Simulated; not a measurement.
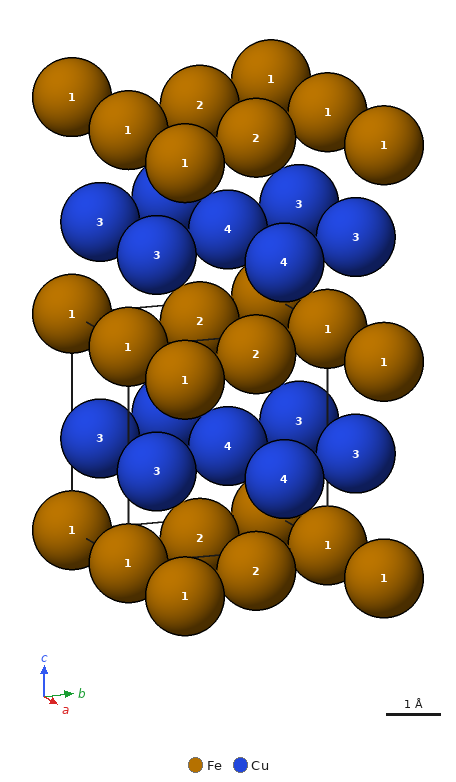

**Figure 1.** The structure (spheres-only view of the cell of the calculation, set on other vectors, repeated 2 × 1 × 2, seen slightly off an axis; atoms are numbered from 1 in the order of the input).

# Single-point calculation of FeCu (part 1 of 2)

The run: single-point calculation of FeCu (4 atoms in the cell). Method and program: DFT, PBE, PAW with the program's default frozen-core files, scalar-relativistic, spin-polarised.

The structure derives from a Materials Project entry. It belongs to a series of runs on one base structure; here: moments start +-; exchange couplings and spin waves by the force theorem, PAW files. Figures and captions count atoms from 1; the log counts them from 0 in places.

Input file:
```yaml
crystal:
  lattice:
    - [0.0, -3.975868, 0.0]
    - [2.876544, 0.0, 0.0]
    - [0.0, 0.0, 4.138135]
  atoms:
    - { symbol: Fe, position: [0.0, 0.0, 0.0], spin: 2.1 }
    - { symbol: Fe, position: [0.5, 0.5, 0.0], spin: -2.1 }
    - { symbol: Cu, position: [0.0, 0.5, 0.5] }
    - { symbol: Cu, position: [0.5, 0.0, 0.5] }
magnetization:
  spin_polarized: true
kpoints:
  mp_grid: { grid: [8, 10, 7] }
scf:
  occupations: { method: fermi_dirac, width: 0.05 }
  lower_state_search: "off"
hamiltonian:
  xc: pbe
  pseudopotentials: { kind: paw }
output:
  eigenvalues: false
  eigenstates:
    nscf_kmesh: { grid: [8, 10, 7] }
    top_band: c42
    exchange_couplings: { magnetic: [{ species: Fe }] }
  write_density: true
  write_potential: true
  elf: true
  volumetric_format: npy
```

Machine: 2 threads of Arm Neoverse V2, 24 GiB of memory available, shared host.

Command:
```bash
dft run input.yaml --threads 2 --pin off --max-ram 6144MiB --backend cpu --events-out ev --progress --plain --runs-dir out
```

Output:
```
settings of this run that can trade accuracy for cost: output.eigenvalues: false. Do not mix this run's numbers with those of runs without the same settings; the input reference describes each key
Engine: dft, aarch64-unknown-linux-gnu
Pseudopotentials: kind: paw
Pseudopotential: Fe, paw, valence charge 16, recommended cutoff 420 eV (normal), Fe.paw
Pseudopotential: Cu, paw, valence charge 19, recommended cutoff 420 eV (normal), Cu.paw
Functional definition: PBE
  parameter kappa = 0.804
  parameter beta = 0.06672455060314922
  exchange = pbe_x(kappa = kappa, mu = beta*pi^2/3)
  correlation = pbe_c(beta = beta)
Crystal: 4 atoms, lattice volume = 47.327 Å³
Basis set: ecut = 420 eV, 917 PW (Γ)
Bands: 45, of which v1, the nominal top of the filled ones, is band 35 counted from 1 (34 counted from 0)
Symmetry: 8 space group operations
Space group: Pmmm (ITA 47), of the structure as read, at distance tolerance 3.6e-5 Å
Magnetic group: BNS 47.255 (UNI 353), of the structure as read, at distance tolerance 3.6e-5 Å
k-points: 120 of 560
Non-local potential: Fe, projectors of the file, l = 0: 3, l = 1: 2, l = 2: 3, l = 3: 1
Non-local potential: Cu, projectors of the file, l = 0: 3, l = 1: 2, l = 2: 3, l = 3: 1
PAW form: soft (Blöchl's): semilocal exchange-correlation on the pseudo side does not see the compensation charge
PAW one-centre angular grid: Fe, 590 points (default); XC on 64 Gauss nodes
PAW one-centre angular grid: Cu, 590 points (default); XC on 64 Gauss nodes
Initial density: superposition of atomic densities (chi_scale 0.1, normalization cell)
Starting moments: Σ|m| = 4.2 μB on 2 of 4 sites
Starting magnetic order: antiferromagnet; a translation exchanges its spin sublattices: spin-degenerate at every k-point
Initial wavefunctions: pseudopotential atomic-orbital guess
Functional: x = pbe(κ = 0.804, μ = 0.2195149727645171), c = pbe(β = 0.06672455060314922)
the translation (0.5, 0.5, 0) carries every atom to within crystal.symmetry.tolerance of an atom of its element with the starting moment reversed, but both spin channels are solved: the dense FFT box has an odd point count along it
SCF iter   1: F=—  HF=-22224.699593 eV  |F-HF|=—  |Δ(HF+E_count)|=         —  Δρ=4.78e-1 (↑4.78e-1 ↓4.78e-1)  dr2=4.13e2  dr2_m=6.65e0  M=0.000 μB ∫|m|=1.039 μB  β_m=0.30  ethr=3.10e-3  ⟨swp⟩=4.7  Hψ=33905  notcnv=0  defer=74
preconditioner: auto → Kerker (q_TF=auto, 2.912 Å⁻¹)  [metal: Δε(μ)=0.004 eV  Ē_g=7.920 eV  σ=0.050 eV  W_gap=0.02  n_scr=18 (ndim 8)  ℏωp=33.3 eV  f_vac=0.000  D(μ)=13.20/eV (n_scr^D=290)]
spin=Collinear: Kerker preconditioning applied to the charge; magnetization (m = ρ↑ − ρ↓) channel mixes plain (no charge-response kernel on spin).
SCF iter   2: F=—  HF=-22238.071294 eV  |F-HF|=—  |Δ(HF+E_count)|=    1.34e1  Δρ=3.18e-1 (↑3.18e-1 ↓3.18e-1)  dr2=1.35e2  dr2_m=3.58e-1  M=0.000 μB ∫|m|=2.828 μB  β_m=0.30  ethr=3.10e-3  ⟨swp⟩=4.0  Hψ=32152  notcnv=0  defer=378
SCF iter   3: F=—  HF=-22212.438801 eV  |F-HF|=—  |Δ(HF+E_count)|=    2.56e1  Δρ=1.30e-1 (↑1.30e-1 ↓1.30e-1)  dr2=2.12e1  dr2_m=6.54e-2  M=-0.000 μB ∫|m|=3.255 μB  β_m=1.00  ethr=3.10e-3  ⟨swp⟩=4.0  Hψ=30649  notcnv=0  defer=382
SCF iter   4: F=—  HF=-22210.148540 eV  |F-HF|=—  |Δ(HF+E_count)|=    2.29e0  Δρ=6.55e-2 (↑6.54e-2 ↓6.55e-2)  dr2=8.82e0  dr2_m=6.11e-2  M=-0.000 μB ∫|m|=3.382 μB  β_m=1.00  ethr=3.10e-3  ⟨swp⟩=3.0  Hψ=24599  notcnv=0  defer=430
SCF iter   5: F=—  HF=-22209.652495 eV  |F-HF|=—  |Δ(HF+E_count)|=   4.96e-1  Δρ=1.91e-2 (↑1.91e-2 ↓1.91e-2)  dr2=9.93e-2  dr2_m=9.61e-2  M=-0.000 μB ∫|m|=3.662 μB  β_m=1.00  ethr=3.10e-3  ⟨swp⟩=2.0  Hψ=14225  notcnv=0  defer=434
SCF iter   6: F=—  HF=-22209.909949 eV  |F-HF|=—  |Δ(HF+E_count)|=   2.57e-1  Δρ=3.39e-2 (↑3.39e-2 ↓3.39e-2)  dr2=1.66e0  dr2_m=3.49e-2  M=-0.000 μB ∫|m|=3.898 μB  β_m=1.00  ethr=1.42e-4  ⟨swp⟩=2.8  Hψ=18220  notcnv=0  defer=432
SCF iter   7: F=—  HF=-22209.914499 eV  |F-HF|=—  |Δ(HF+E_count)|=   4.55e-3  Δρ=2.61e-2 (↑2.61e-2 ↓2.61e-2)  dr2=1.10e0  dr2_m=1.94e-2  M=-0.000 μB ∫|m|=4.061 μB  β_m=1.00  ethr=1.42e-4  ⟨swp⟩=2.2  Hψ=14685  notcnv=0  defer=434
SCF iter   8: F=—  HF=-22209.873874 eV  |F-HF|=—  |Δ(HF+E_count)|=   4.06e-2  Δρ=1.72e-2 (↑1.71e-2 ↓1.72e-2)  dr2=5.46e-1  dr2_m=8.43e-3  M=0.002 μB ∫|m|=4.165 μB  β_m=0.30  ethr=1.42e-4  ⟨swp⟩=2.0  Hψ=11952  notcnv=0  defer=434
Mixer restart at iter 8: flushing history
spin-set hold released at iteration 8 (site moments contracting): the magnetisation degrees of freedom join the quasi-Newton model from the next iteration; the mixer history was flushed
SCF iter   9: F=—  HF=-22209.878678 eV  |F-HF|=—  |Δ(HF+E_count)|=   4.80e-3  Δρ=1.53e-2 (↑1.53e-2 ↓1.53e-2)  dr2=2.36e-1  dr2_m=1.43e-2  M=-0.004 μB ∫|m|=4.193 μB  β_m=0.27  ethr=1.42e-4  ⟨swp⟩=2.9  Hψ=20939  notcnv=0  defer=440
SCF iter  10: F=—  HF=-22209.877822 eV  |F-HF|=—  |Δ(HF+E_count)|=   8.56e-4  Δρ=6.84e-3 (↑6.31e-3 ↓6.84e-3)  dr2=1.02e-2  dr2_m=1.65e-2  M=0.004 μB ∫|m|=4.242 μB  β_m=0.17  ethr=1.42e-4  ⟨swp⟩=2.1  Hψ=18024  notcnv=0  defer=434
SCF iter  11: F=—  HF=-22209.906711 eV  |F-HF|=—  |Δ(HF+E_count)|=   2.89e-2  Δρ=8.75e-3 (↑8.75e-3 ↓4.49e-3)  dr2=1.94e-2  dr2_m=1.56e-2  M=-0.033 μB ∫|m|=4.315 μB  β_m=0.17  ethr=1.45e-5  ⟨swp⟩=2.1  Hψ=16271  notcnv=0  defer=430
SCF iter  12: F=—  HF=-22209.928437 eV  |F-HF|=—  |Δ(HF+E_count)|=   2.17e-2  Δρ=8.91e-3 (↑3.73e-3 ↓8.91e-3)  dr2=2.18e-2  dr2_m=1.46e-2  M=0.037 μB ∫|m|=4.393 μB  β_m=0.26  ethr=1.45e-5  ⟨swp⟩=2.0  Hψ=18727  notcnv=0  defer=430
SCF iter  13: F=—  HF=-22209.941388 eV  |F-HF|=—  |Δ(HF+E_count)|=   1.30e-2  Δρ=2.83e-3 (↑2.83e-3 ↓2.58e-3)  dr2=1.55e-3  dr2_m=2.71e-3  M=-0.002 μB ∫|m|=4.530 μB  β_m=0.40  ethr=1.45e-5  ⟨swp⟩=2.0  Hψ=16804  notcnv=0  defer=430
SCF iter  14: F=—  HF=-22209.942540 eV  |F-HF|=—  |Δ(HF+E_count)|=   1.15e-3  Δρ=1.40e-3 (↑1.40e-3 ↓1.35e-3)  dr2=1.97e-3  dr2_m=1.75e-4  M=-0.000 μB ∫|m|=4.602 μB  β_m=0.70  ethr=2.22e-6  ⟨swp⟩=2.0  Hψ=17460  notcnv=0  defer=430
SCF iter  15: F=—  HF=-22209.943013 eV  |F-HF|=—  |Δ(HF+E_count)|=   4.73e-4  Δρ=8.77e-4 (↑8.71e-4 ↓8.77e-4)  dr2=1.09e-3  dr2_m=4.17e-5  M=-0.001 μB ∫|m|=4.610 μB  β_m=0.73  ethr=2.22e-6  ⟨swp⟩=2.3  Hψ=13723  notcnv=0  defer=430
SCF iter  16: F=—  HF=-22209.943029 eV  |F-HF|=—  |Δ(HF+E_count)|=   1.63e-5  Δρ=7.99e-4 (↑7.74e-4 ↓7.99e-4)  dr2=7.45e-4  dr2_m=4.42e-6  M=0.001 μB ∫|m|=4.615 μB  β_m=0.51  ethr=1.56e-6  ⟨swp⟩=2.0  Hψ=14119  notcnv=0  defer=430
SCF iter  17: F=—  HF=-22209.942910 eV  |F-HF|=—  |Δ(HF+E_count)|=   1.19e-4  Δρ=1.42e-4 (↑1.42e-4 ↓1.31e-4)  dr2=1.45e-5  dr2_m=1.54e-6  M=-0.000 μB ∫|m|=4.616 μB  β_m=0.71  ethr=1.06e-6  ⟨swp⟩=2.0  Hψ=13767  notcnv=0  defer=430
SCF iter  18: F=—  HF=-22209.942916 eV  |F-HF|=—  |Δ(HF+E_count)|=   5.98e-6  Δρ=6.46e-5 (↑6.13e-5 ↓6.46e-5)  dr2=1.88e-6  dr2_m=9.77e-7  M=-0.000 μB ∫|m|=4.614 μB  β_m=0.82  ethr=2.08e-8  ⟨swp⟩=2.0  Hψ=17797  notcnv=0  defer=430
SCF iter  19: F=—  HF=-22209.942918 eV  |F-HF|=—  |Δ(HF+E_count)|=   2.34e-6  Δρ=7.99e-5 (↑7.99e-5 ↓7.80e-5)  dr2=5.93e-6  dr2_m=2.69e-7  M=-0.000 μB ∫|m|=4.615 μB  β_m=0.69  ethr=2.69e-9  ⟨swp⟩=2.0  Hψ=19027  notcnv=0  defer=430
SCF iter  20: F=—  HF=-22209.942917 eV  |F-HF|=—  |Δ(HF+E_count)|=   1.21e-6  Δρ=2.13e-5 (↑2.13e-5 ↓1.63e-5)  dr2=2.18e-7  dr2_m=8.44e-8  M=-0.000 μB ∫|m|=4.615 μB  β_m=0.79  ethr=2.69e-9  ⟨swp⟩=2.1  Hψ=16790  notcnv=0  defer=430
SCF iter  21: F=—  HF=-22209.942918 eV  |F-HF|=—  |Δ(HF+E_count)|=   3.91e-7  Δρ=5.64e-5 (↑5.01e-5 ↓5.64e-5)  dr2=4.75e-6  dr2_m=2.03e-7  M=0.001 μB ∫|m|=4.615 μB  β_m=0.53  ethr=1.43e-10  ⟨swp⟩=8.4  Hψ=39726  notcnv=0  recentre
SCF iter  22: F=—  HF=-22209.942917 eV  |F-HF|=—  |Δ(HF+E_count)|=   1.93e-7  Δρ=1.28e-5 (↑1.28e-5 ↓1.06e-5)  dr2=1.60e-7  dr2_m=1.64e-8  M=-0.000 μB ∫|m|=4.615 μB  β_m=0.64  ethr=3.11e-10  ⟨swp⟩=2.0  Hψ=16404  notcnv=0
SCF iter  23: F=-22209.942917 eV  HF=-22209.942917 eV  |F-HF|=6.49e-9  |Δ(HF+E_count)|=   1.26e-8  Δρ=5.18e-6 (↑5.18e-6 ↓4.91e-6)  dr2=1.53e-8  dr2_m=4.37e-9  M=-0.000 μB ∫|m|=4.615 μB  ethr=1.43e-10  ⟨swp⟩=2.5  Hψ=21548  notcnv=0
SCF 1 converged in 23 iterations: F = -22209.942917 eV  dr2 = 1.53e-8
  greatest PAW one-centre occupation: 1.002 electrons in one spin orbital (limit 2), on the Fe atom at site 1 (counted from 0), in its partial waves of l = 1
```

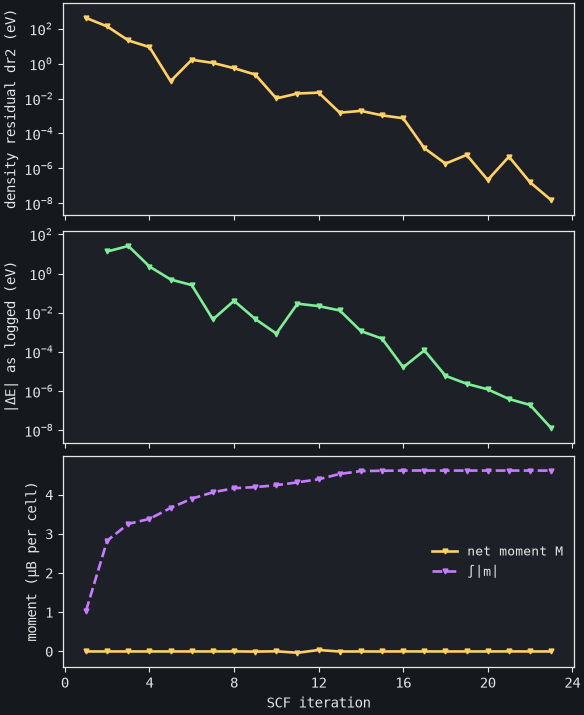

**Figure 2.** Convergence of the self-consistent field: density residual dr2, size of the energy change and magnetic moment against the SCF iteration. The residual falls unevenly and jumps up by a factor of two or more 3 times on the way down. The net moment stays at 0.0 μB per cell.

```
NSCF: frozen V_eff on 120 k-points
Exchange couplings: 0 of 2 parts done
Exchange couplings: 1 of 2 parts done
Exchange couplings: 0 of 9 parts done
Exchange couplings: 1 of 9 parts done
Exchange couplings: 2 of 9 parts done
Exchange couplings: 3 of 9 parts done
Exchange couplings: 4 of 9 parts done
Exchange couplings: 5 of 9 parts done
Exchange couplings: 6 of 9 parts done
Exchange couplings: 7 of 9 parts done
Exchange couplings: 8 of 9 parts done
SCF converged after 23 iterations
Magnetization: -0.0000 μB (35.0000 up, 35.0000 down)
Absolute magnetization: 4.6357 μB (∫|ρ↑−ρ↓|, with the PAW one-centre terms)
Spin contamination: 2.1075 ħ² per cell (⟨S²⟩ above its minimum at these occupations)
Per-site moments (μB) at R_I (Å): [(2.124869537364712, 1.0121398387587266), (-2.124911156692009, 1.0121398387587266), (0.035832057811304836, 1.0121398387587266), (-0.03583149713227327, 1.0121398387587266)]
Free energy (F): -22209.942917 eV
Harris-Foulkes:  -22209.942917 eV  (|F-HF|=6.49e-9)
Internal energy: -22209.902218 eV  (E = F + TS)
E sigma→0 (E₀):  -22209.922568 eV
Entropy (-TS):   -0.040700 eV (-10.175 meV/atom)
Fermi energy:    17.410634 eV
```

Cost: the run behind this (4 atoms in its input) took 12 min on 2 threads of Arm Neoverse V2. The machine was shared, so the time is rough. The program was a development build.
